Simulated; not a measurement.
Geometry relaxation of LuCu$_{4}$Pd (part 1 of 2)

The run: geometry relaxation of LuCu$_{4}$Pd (P-6m2, 6 atoms in the cell). Method and program: DFT PBE, scalar-relativistic, plane waves, PAW, no spin polarisation.

The structure derives from a Materials Project entry. It belongs to a series of runs on one base structure; here: Eu -> Lu on all its sites, cell and atoms relaxed.

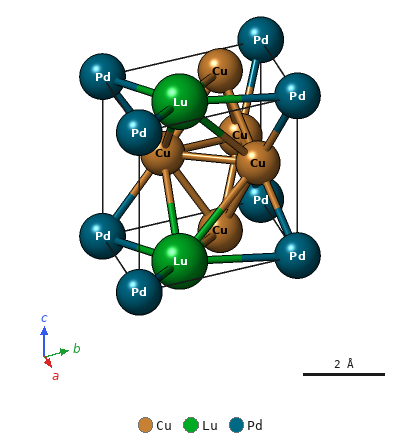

The starting structure (ball-and-stick view of the cell of the calculation, seen slightly off an axis). An atom can appear more than once, as a periodic image.

## Input file
```yaml
crystal:
  lattice:
    - [5.1587286705, 2.9e-09, 0.0]
    - [-2.5793643377, 4.4675900784, 0.0]
    - [0.0, 0.0, 4.1371581771]
  atoms:
    - { symbol: Cu, position: [0.3333333333, 0.6666666667, 0.0] }
    - { symbol: Cu, position: [0.6589190889, 0.8294595444, 0.5] }
    - { symbol: Cu, position: [0.1705404556, 0.8294595444, 0.5] }
    - { symbol: Cu, position: [0.1705404556, 0.3410809111, 0.5] }
    - { symbol: Lu, position: [0.6666666667, 0.3333333333, 0.0] }
    - { symbol: Pd, position: [0.0, 0.0, 0.0] }
basis:
  ecutwfc: 420
kpoints:
  mp_grid: { grid: [9, 9, 8] }
hamiltonian:
  xc: pbe
scf:
  occupations: { method: gaussian, width: 0.05 }
output:
  forces: true
  stress: true
  eigenvalues: true
relax:
  adjacent_minimum: "off"
  f_tol: 0.01
  max_steps: 50
  cell: { stress_tol: 0.1 }
```

Command:
```bash
dft run input.yaml --threads 8 --pin off --max-ram 14336MiB --backend cpu --events-out ev --progress --plain --runs-dir out
```

## Log
```
Engine: dft, aarch64-unknown-linux-gnu
Pseudopotentials: kind: paw
Pseudopotential: Cu, paw, valence charge 19, recommended cutoff 420 eV (normal), Cu.paw
Pseudopotential: Lu, paw, valence charge 25, recommended cutoff 420 eV (normal), Lu.paw
Pseudopotential: Pd, paw, valence charge 18, recommended cutoff 420 eV (normal), Pd.paw
Functional definition: PBE
  parameter kappa = 0.804
  parameter beta = 0.06672455060314922
  exchange = pbe_x(kappa = kappa, mu = beta*pi^2/3)
  correlation = pbe_c(beta = beta)
Crystal: 6 atoms, lattice volume = 95.349 Å³
Basis set: ecut = 420 eV, 1867 PW (Γ), exchange–correlation on 72×72×60 points (8 copies of the dense FFT grid, shifted against one another)
Bands: 72, of which v1, the nominal top of the filled ones, is band 60 counted from 1 (59 counted from 0)
Symmetry: 12 space group operations
Space group: P-6m2 (ITA 187), of the structure as read, at distance tolerance 4.6e-5 Å
k-points: 60 of 648 (time reversal used)
Non-local potential: Cu, projectors of the file, l = 0: 3, l = 1: 2, l = 2: 3, l = 3: 1
Non-local potential: Lu, projectors of the file, l = 0: 3, l = 1: 2, l = 2: 2, l = 3: 3
Non-local potential: Pd, projectors of the file, l = 0: 2, l = 1: 2, l = 2: 2, l = 3: 1
PAW form: soft (Blöchl's): semilocal exchange-correlation on the pseudo side does not see the compensation charge
PAW one-centre angular grid: Cu, 590 points (default); XC on 64 Gauss nodes
PAW one-centre angular grid: Lu, 590 points (default); XC on 64 Gauss nodes
PAW one-centre angular grid: Pd, 590 points (default); XC on 64 Gauss nodes
Initial density: superposition of atomic densities (neutral atoms: chi_scale 0, normalization atom), corrected by the library's trained network
Initial wavefunctions: pseudopotential atomic-orbital guess
Functional: x = pbe(κ = 0.804, μ = 0.2195149727645171), c = pbe(β = 0.06672455060314922)
SCF iter   1: F=—  HF=-48207.721436 eV  |F-HF|=—  |Δ(HF+E_count)|=         —  Δρ=2.68e-3  dr2=6.14e-3  ethr=1.77e-3  ⟨swp⟩=5.1  Hψ=18432  notcnv=0  defer=8
preconditioner: auto → Kerker (q_TF=auto, 2.831 Å⁻¹)  [metal: Δε(μ)=0.016 eV  Ē_g=10.036 eV  σ=0.050 eV  W_gap=0.18  n_scr=32 (ndim 8)  ℏωp=33.4 eV  f_vac=0.001  D(μ)=3.10/eV (n_scr^D=20)]
SCF iter   2: F=—  HF=-48207.719495 eV  |F-HF|=—  |Δ(HF+E_count)|=   1.94e-3  Δρ=1.20e-3  dr2=1.62e-3  ethr=5.16e-6  ⟨swp⟩=2.6  Hψ=9395  notcnv=0  defer=177
SCF iter   3: F=—  HF=-48207.719538 eV  |F-HF|=—  |Δ(HF+E_count)|=   4.28e-5  Δρ=6.58e-4  dr2=7.33e-4  ethr=1.36e-6  ⟨swp⟩=2.2  Hψ=6690  notcnv=0  defer=177
SCF iter   4: F=—  HF=-48207.719389 eV  |F-HF|=—  |Δ(HF+E_count)|=   1.49e-4  Δρ=2.67e-4  dr2=1.72e-4  ethr=6.16e-7  ⟨swp⟩=2.9  Hψ=6352  notcnv=0  defer=177
SCF iter   5: F=—  HF=-48207.719353 eV  |F-HF|=—  |Δ(HF+E_count)|=   3.65e-5  Δρ=1.77e-4  dr2=3.97e-5  ethr=1.45e-7  ⟨swp⟩=2.2  Hψ=7217  notcnv=0  defer=177
SCF iter   6: F=—  HF=-48207.719377 eV  |F-HF|=—  |Δ(HF+E_count)|=   2.44e-5  Δρ=4.56e-5  dr2=3.54e-6  ethr=3.34e-8  ⟨swp⟩=2.5  Hψ=6841  notcnv=0  defer=177
SCF iter   7: F=—  HF=-48207.719377 eV  |F-HF|=—  |Δ(HF+E_count)|=   3.49e-7  Δρ=1.63e-5  dr2=5.16e-7  ethr=2.98e-9  ⟨swp⟩=2.0  Hψ=7360  notcnv=0  defer=177
SCF iter   8: F=—  HF=-48207.719377 eV  |F-HF|=—  |Δ(HF+E_count)|=   2.51e-8  Δρ=1.06e-5  dr2=1.39e-7  ethr=4.34e-10  ⟨swp⟩=2.0  Hψ=6914  notcnv=0  defer=177
SCF iter   9: F=-48207.719377 eV  HF=-48207.719377 eV  |F-HF|=2.15e-8  |Δ(HF+E_count)|=   1.77e-8  Δρ=4.50e-6  dr2=2.48e-8  ethr=8.40e-11  ⟨swp⟩=10.9  Hψ=24124  notcnv=0
SCF 1 converged in 9 iterations: F = -48207.719377 eV  dr2 = 2.48e-8
  greatest PAW one-centre occupation: 1.000 electrons in one spin orbital (limit 2), on the Cu atom at site 3 (counted from 0), in its partial waves of l = 0
relax step   1: F+E_penalty+E_count = -48207.71937662 eV  Δ(F+E_penalty+E_count) = +0.000e0 eV  max|allowed force component| = 1.651e-2 eV/Å  Δτ_max = 0.0000 Å  P = -3.418 GPa  Ω = 95.349 Å³  (9 SCF iters, dr2 threshold 1.00e-7 eV, accepted)
Crystal: 6 atoms, lattice volume = 92.057 Å³
Basis set: ecut = 420 eV, 1795 PW (Γ), exchange–correlation on 72×72×60 points (8 copies of the dense FFT grid, shifted against one another)
Initial density: handed on by an earlier stage of this run
Initial wavefunctions: those handed on with the density
iter 1 solved again at ethr=2.36e-4 eV; its pass at ethr=3.10e-3 eV (dr2=2.81e-1 eV) is discarded
SCF iter   1: F=—  HF=-48207.846789 eV  |F-HF|=—  |Δ(HF+E_count)|=         —  Δρ=1.71e-2  dr2=2.81e-1  ethr=2.36e-4  ⟨swp⟩=2.5  Hψ=27165  notcnv=0
preconditioner: auto → Kerker (q_TF=auto, 2.848 Å⁻¹)  [metal: Δε(μ)=0.022 eV  Ē_g=10.172 eV  σ=0.050 eV  W_gap=0.24  n_scr=26 (ndim 8)  ℏωp=34.0 eV  f_vac=0.005  D(μ)=3.03/eV (n_scr^D=20)]
SCF iter   2: F=—  HF=-48207.809257 eV  |F-HF|=—  |Δ(HF+E_count)|=   3.75e-2  Δρ=6.94e-3  dr2=7.11e-2  ethr=2.36e-4  ⟨swp⟩=2.0  Hψ=5151  notcnv=0
SCF iter   3: F=—  HF=-48207.803112 eV  |F-HF|=—  |Δ(HF+E_count)|=   6.14e-3  Δρ=2.56e-3  dr2=6.98e-3  ethr=5.98e-5  ⟨swp⟩=2.0  Hψ=6211  notcnv=0  defer=27
SCF iter   4: F=—  HF=-48207.804049 eV  |F-HF|=—  |Δ(HF+E_count)|=   9.37e-4  Δρ=3.20e-3  dr2=7.28e-3  ethr=5.87e-6  ⟨swp⟩=3.2  Hψ=9355  notcnv=0  defer=27
SCF iter   5: F=—  HF=-48207.801506 eV  |F-HF|=—  |Δ(HF+E_count)|=   2.54e-3  Δρ=9.12e-4  dr2=1.20e-3  ethr=5.87e-6  ⟨swp⟩=3.3  Hψ=8050  notcnv=0  defer=353
SCF iter   6: F=—  HF=-48207.801426 eV  |F-HF|=—  |Δ(HF+E_count)|=   7.96e-5  Δρ=1.96e-3  dr2=2.00e-3  ethr=1.01e-6  ⟨swp⟩=3.1  Hψ=10539  notcnv=0  defer=353
SCF iter   7: F=—  HF=-48207.800940 eV  |F-HF|=—  |Δ(HF+E_count)|=   4.86e-4  Δρ=3.77e-4  dr2=8.35e-5  ethr=1.01e-6  ⟨swp⟩=2.2  Hψ=6818  notcnv=0  defer=353
SCF iter   8: F=—  HF=-48207.800942 eV  |F-HF|=—  |Δ(HF+E_count)|=   1.49e-6  Δρ=1.31e-4  dr2=1.11e-5  ethr=7.02e-8  ⟨swp⟩=2.4  Hψ=7794  notcnv=0  defer=353
SCF iter   9: F=—  HF=-48207.800939 eV  |F-HF|=—  |Δ(HF+E_count)|=   2.45e-6  Δρ=7.98e-5  dr2=4.03e-6  ethr=9.32e-9  ⟨swp⟩=2.0  Hψ=7241  notcnv=0  defer=353
SCF iter  10: F=-48207.800938 eV  HF=-48207.800938 eV  |F-HF|=1.99e-7  |Δ(HF+E_count)|=   1.06e-6  Δρ=1.74e-5  dr2=2.18e-7  ethr=5.04e-10  ⟨swp⟩=12.4  Hψ=32411  notcnv=0
SCF 2 converged in 10 iterations: F = -48207.800938 eV  dr2 = 2.18e-7
  greatest PAW one-centre occupation: 1.000 electrons in one spin orbital (limit 2), on the Cu atom at site 1 (counted from 0), in its partial waves of l = 0
relax step   2: F+E_penalty+E_count = -48207.80093792 eV  Δ(F+E_penalty+E_count) = -8.156e-2 eV  max|allowed force component| = 1.163e-2 eV/Å  Δτ_max = 0.0069 Å  P = +0.138 GPa  Ω = 92.057 Å³  energy of the carried Pulay correction = +1.714e-3 eV  (10 SCF iters, dr2 threshold 6.00e-7 eV, accepted)
Crystal: 6 atoms, lattice volume = 91.619 Å³
Basis set: ecut = 420 eV, 1749 PW (Γ), exchange–correlation on 72×72×60 points (8 copies of the dense FFT grid, shifted against one another)
iter 1 solved again at ethr=7.56e-6 eV; its pass at ethr=3.10e-3 eV (dr2=8.99e-3 eV) is discarded
SCF iter   1: F=—  HF=-48207.814110 eV  |F-HF|=—  |Δ(HF+E_count)|=         —  Δρ=3.19e-3  dr2=8.90e-3  ethr=7.56e-6  ⟨swp⟩=3.6  Hψ=30103  notcnv=0
preconditioner: auto → Kerker (q_TF=auto, 2.850 Å⁻¹)  [metal: Δε(μ)=0.018 eV  Ē_g=10.255 eV  σ=0.050 eV  W_gap=0.20  n_scr=26 (ndim 8)  ℏωp=34.0 eV  f_vac=0.006  D(μ)=3.08/eV (n_scr^D=20)]
SCF iter   2: F=—  HF=-48207.812878 eV  |F-HF|=—  |Δ(HF+E_count)|=   1.23e-3  Δρ=1.31e-3  dr2=2.22e-3  ethr=7.48e-6  ⟨swp⟩=1.3  Hψ=4381  notcnv=0
SCF iter   3: F=—  HF=-48207.812477 eV  |F-HF|=—  |Δ(HF+E_count)|=   4.01e-4  Δρ=4.41e-4  dr2=4.54e-4  ethr=1.87e-6  ⟨swp⟩=2.0  Hψ=6627  notcnv=0
SCF iter   4: F=—  HF=-48207.812479 eV  |F-HF|=—  |Δ(HF+E_count)|=   2.42e-6  Δρ=2.48e-4  dr2=4.95e-5  ethr=3.81e-7  ⟨swp⟩=3.0  Hψ=7914  notcnv=0
SCF iter   5: F=—  HF=-48207.812445 eV  |F-HF|=—  |Δ(HF+E_count)|=   3.36e-5  Δρ=1.47e-4  dr2=3.17e-5  ethr=4.16e-8  ⟨swp⟩=3.8  Hψ=8989  notcnv=0
SCF iter   6: F=—  HF=-48207.812435 eV  |F-HF|=—  |Δ(HF+E_count)|=   1.05e-5  Δρ=7.65e-5  dr2=8.75e-6  ethr=2.67e-8  ⟨swp⟩=2.5  Hψ=6704  notcnv=0
SCF iter   7: F=—  HF=-48207.812432 eV  |F-HF|=—  |Δ(HF+E_count)|=   2.96e-6  Δρ=2.94e-5  dr2=1.63e-6  ethr=7.36e-9  ⟨swp⟩=2.7  Hψ=7815  notcnv=0
SCF iter   8: F=-48207.812431 eV  HF=-48207.812432 eV  |F-HF|=5.23e-7  |Δ(HF+E_count)|=   2.88e-7  Δρ=2.49e-5  dr2=3.85e-7  ethr=5.04e-10  ⟨swp⟩=10.0  Hψ=29137  notcnv=0
SCF 3 converged in 8 iterations: F = -48207.812431 eV  dr2 = 3.85e-7
  greatest PAW one-centre occupation: 1.000 electrons in one spin orbital (limit 2), on the Cu atom at site 2 (counted from 0), in its partial waves of l = 0
relax step   3: F+E_penalty+E_count = -48207.81243115 eV  Δ(F+E_penalty+E_count) = -1.149e-2 eV  max|allowed force component| = 2.465e-2 eV/Å  Δτ_max = 0.0039 Å  P = +0.593 GPa  Ω = 91.619 Å³  energy of the carried Pulay correction = +1.947e-3 eV  (8 SCF iters, dr2 threshold 6.00e-7 eV, accepted)
Crystal: 6 atoms, lattice volume = 92.048 Å³
Basis set: ecut = 420 eV, 1785 PW (Γ), exchange–correlation on 72×72×60 points (8 copies of the dense FFT grid, shifted against one another)
iter 1 solved again at ethr=3.70e-6 eV; its pass at ethr=3.10e-3 eV (dr2=4.40e-3 eV) is discarded
SCF iter   1: F=—  HF=-48207.814180 eV  |F-HF|=—  |Δ(HF+E_count)|=         —  Δρ=2.18e-3  dr2=4.42e-3  ethr=3.70e-6  ⟨swp⟩=3.4  Hψ=22035  notcnv=0
preconditioner: auto → Kerker (q_TF=auto, 2.848 Å⁻¹)  [metal: Δε(μ)=0.023 eV  Ē_g=10.245 eV  σ=0.050 eV  W_gap=0.26  n_scr=26 (ndim 8)  ℏωp=34.0 eV  f_vac=0.006  D(μ)=3.21/eV (n_scr^D=26)]
SCF iter   2: F=—  HF=-48207.813619 eV  |F-HF|=—  |Δ(HF+E_count)|=   5.62e-4  Δρ=6.42e-4  dr2=7.85e-4  ethr=3.70e-6  ⟨swp⟩=2.5  Hψ=7371  notcnv=0
SCF iter   3: F=—  HF=-48207.813478 eV  |F-HF|=—  |Δ(HF+E_count)|=   1.40e-4  Δρ=3.70e-4  dr2=2.48e-4  ethr=6.60e-7  ⟨swp⟩=2.0  Hψ=6818  notcnv=0
SCF iter   4: F=—  HF=-48207.813438 eV  |F-HF|=—  |Δ(HF+E_count)|=   4.05e-5  Δρ=1.10e-4  dr2=2.09e-5  ethr=2.08e-7  ⟨swp⟩=2.3  Hψ=7072  notcnv=0
SCF iter   5: F=—  HF=-48207.813445 eV  |F-HF|=—  |Δ(HF+E_count)|=   7.10e-6  Δρ=1.00e-4  dr2=1.17e-5  ethr=1.76e-8  ⟨swp⟩=3.8  Hψ=8887  notcnv=0
SCF iter   6: F=—  HF=-48207.813433 eV  |F-HF|=—  |Δ(HF+E_count)|=   1.17e-5  Δρ=3.73e-5  dr2=1.22e-6  ethr=9.83e-9  ⟨swp⟩=3.8  Hψ=7765  notcnv=0
SCF iter   7: F=-48207.813433 eV  HF=-48207.813433 eV  |F-HF|=2.49e-7  |Δ(HF+E_count)|=   5.70e-8  Δρ=1.89e-5  dr2=2.80e-7  ethr=5.04e-10  ⟨swp⟩=10.6  Hψ=29761  notcnv=0
SCF 4 converged in 7 iterations: F = -48207.813433 eV  dr2 = 2.80e-7
relax step   4: F+E_penalty+E_count = -48207.81343278 eV  Δ(F+E_penalty+E_count) = -1.002e-3 eV  max|allowed force component| = 1.004e-3 eV/Å  Δτ_max = 0.0008 Å  P = +0.024 GPa  Ω = 92.048 Å³  energy of the carried Pulay correction = +1.719e-3 eV  (7 SCF iters, dr2 threshold 6.00e-7 eV, accepted)
Initial wavefunctions: pseudopotential atomic-orbital guess (no wavefunctions were taken with the density)
iter 1 solved again at ethr=2.98e-8 eV; its pass at ethr=3.10e-3 eV (dr2=3.54e-5 eV) is discarded
SCF iter   1: F=—  HF=-48207.811064 eV  |F-HF|=—  |Δ(HF+E_count)|=         —  Δρ=4.09e-4  dr2=5.04e-6  ethr=2.98e-8  ⟨swp⟩=4.5  Hψ=35251  notcnv=0
preconditioner: auto → Kerker (q_TF=auto, 2.848 Å⁻¹)  [metal: Δε(μ)=0.014 eV  Ē_g=10.237 eV  σ=0.050 eV  W_gap=0.16  n_scr=26 (ndim 8)  ℏωp=34.0 eV  f_vac=0.007  D(μ)=3.20/eV (n_scr^D=20)]
SCF iter   2: F=—  HF=-48207.811405 eV  |F-HF|=—  |Δ(HF+E_count)|=   3.41e-4  Δρ=2.19e-4  dr2=4.14e-6  ethr=4.24e-9  ⟨swp⟩=2.1  Hψ=7374  notcnv=0
SCF iter   3: F=—  HF=-48207.811515 eV  |F-HF|=—  |Δ(HF+E_count)|=   1.10e-4  Δρ=6.03e-5  dr2=2.88e-7  ethr=3.48e-9  ⟨swp⟩=2.4  Hψ=6561  notcnv=0
SCF iter   4: F=—  HF=-48207.811524 eV  |F-HF|=—  |Δ(HF+E_count)|=   9.00e-6  Δρ=1.44e-5  dr2=1.39e-7  ethr=2.42e-10  ⟨swp⟩=3.0  Hψ=8226  notcnv=0
SCF iter   5: F=—  HF=-48207.811524 eV  |F-HF|=—  |Δ(HF+E_count)|=   1.74e-7  Δρ=3.51e-6  dr2=8.53e-9  ethr=1.17e-10  ⟨swp⟩=3.1  Hψ=7430  notcnv=0
SCF iter   6: F=—  HF=-48207.811524 eV  |F-HF|=—  |Δ(HF+E_count)|=   1.46e-9  Δρ=2.46e-6  dr2=5.09e-9  ethr=7.17e-12  ⟨swp⟩=3.0  Hψ=8223  notcnv=0
SCF iter   7: F=—  HF=-48207.811524 eV  |F-HF|=—  |Δ(HF+E_count)|=   3.16e-9  Δρ=9.20e-7  dr2=1.16e-9  ethr=4.28e-12  ⟨swp⟩=2.2  Hψ=7348  notcnv=0
SCF iter   8: F=—  HF=-48207.811524 eV  |F-HF|=—  |Δ(HF+E_count)|=  1.75e-10  Δρ=4.88e-7  dr2=2.91e-10  ethr=1.00e-12  ⟨swp⟩=2.1  Hψ=7546  notcnv=0
SCF iter   9: F=-48207.811524 eV  HF=-48207.811524 eV  |F-HF|=1.09e-10  |Δ(HF+E_count)|=  4.37e-11  Δρ=3.35e-7  dr2=6.92e-11  ethr=1.00e-12  ⟨swp⟩=5.7  Hψ=19645  notcnv=0
SCF 5 converged in 9 iterations: F = -48207.811524 eV  dr2 = 6.92e-11
relax step   5: F+E_penalty+E_count = -48207.81152378 eV  Δ(F+E_penalty+E_count) = +1.909e-3 eV  max|allowed force component| = 9.726e-4 eV/Å  Δτ_max = 0.0000 Å  P = +0.036 GPa  Ω = 92.048 Å³  stress off target by 4.38e-2 GPa  SCF on the basis re-selected at this cell (its energy is not comparable with the rows above)  (9 SCF iters)
```

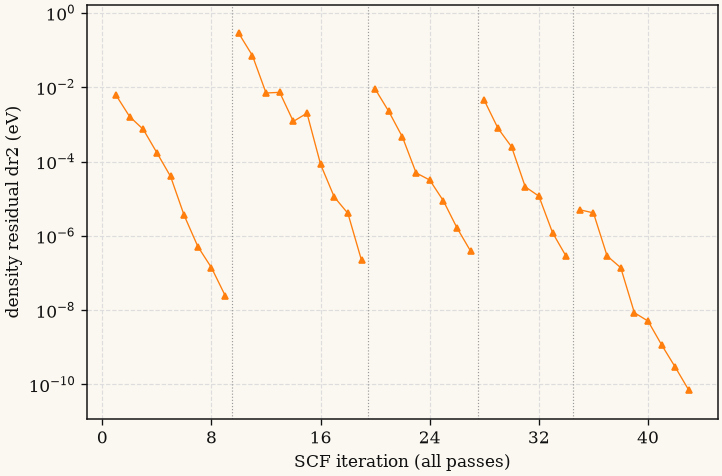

Convergence of the self-consistent field: density residual dr2 against the SCF iteration. The dotted lines part the SCF passes of the relaxation: geometry steps, rejected trials and re-solves on a re-selected basis. The 5 passes take 7 to 10 iterations each, 43 in all.

The PBE cell relaxation behind this (6 atoms in its input) took 49 s on 8 threads of Arm Neoverse V2, with a peak memory of 0.82 GiB. The host was shared, so the time is rough. The program was a development build.
